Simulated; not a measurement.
# LiCoAs: the cost of one run

Program: an electronic-structure code. Level of theory: DFT PBE, scalar-relativistic, plane waves, PAW. These are calculated values, not measurements.

1 further run of the same task is left out (set aside as unsound or not needed).

## 1. The structure to begin with

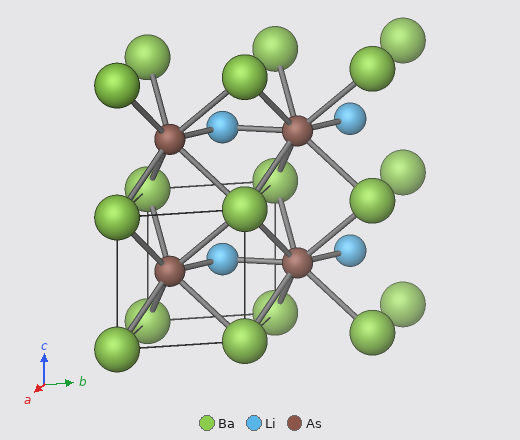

The starting structure, seen slightly off an axis (barium green, lithium blue, arsenic brown). 1×2×2 cells are drawn. Atoms on the faces are drawn again on the opposite ones.

Coordinates:

```cif
data_structure
_symmetry_space_group_name_H-M 'P-6m2'
_symmetry_Int_Tables_number 187
_cell_length_a 4.5376
_cell_length_b 4.5376
_cell_length_c 4.6005
_cell_angle_alpha 90.000
_cell_angle_beta 90.000
_cell_angle_gamma 120.000
_cell_volume 82.03
loop_
_atom_site_label
_atom_site_type_symbol
_atom_site_symmetry_multiplicity
_atom_site_Wyckoff_symbol
_atom_site_fract_x
_atom_site_fract_y
_atom_site_fract_z
_atom_site_occupancy
Ba1 Ba 1 a 0.00000 0.00000 0.00000 1
Li1 Li 1 d 0.33333 0.66667 0.50000 1
As1 As 1 f 0.66667 0.33333 0.50000 1
```

It goes back to an entry of the Materials Project, which need not be the stable form.

This cell was relaxed beforehand with the same method: volume 27.34 Å³/atom, gap on the mesh 0.63 eV.

## 2. Ba → Co: the starting cell

LiCoAs starts from the relaxed positions of BaLiAs, with all lengths scaled by 0.865, a guess from tabulated radii. Atoms that may carry a moment start with parallel spins.

## 3. A first look at the start (LiCoAs)

File input.yaml:

```yaml
crystal:
  lattice:
    - [3.9252563156, 0.0, 0.0]
    - [-1.9626281578, 3.3993716857, 0.0]
    - [0.0, 0.0, 3.9796856927]
  atoms:
    - { symbol: Co, position: [0.0, 0.0, 0.0], spin: 3.0 }
    - { symbol: Li, position: [0.3333333333, 0.6666666667, 0.5] }
    - { symbol: As, position: [0.6666666667, 0.3333333333, 0.5] }
basis:
  ecutwfc: 420
kpoints:
  mp_grid: { grid: [6, 6, 4] }
hamiltonian:
  xc: pbe
scf:
  occupations: { method: gaussian, width: 0.1 }
  lower_state_search: "off"
output:
  forces: true
  stress: true
  eigenvalues: true
  populations: true
magnetization:
  spin_polarized: true
```

Q: Estimate wall time and peak memory on 1 thread of an x86-64 CPU, shared host.

About 3.4 s, with a peak of 0.4 GiB.
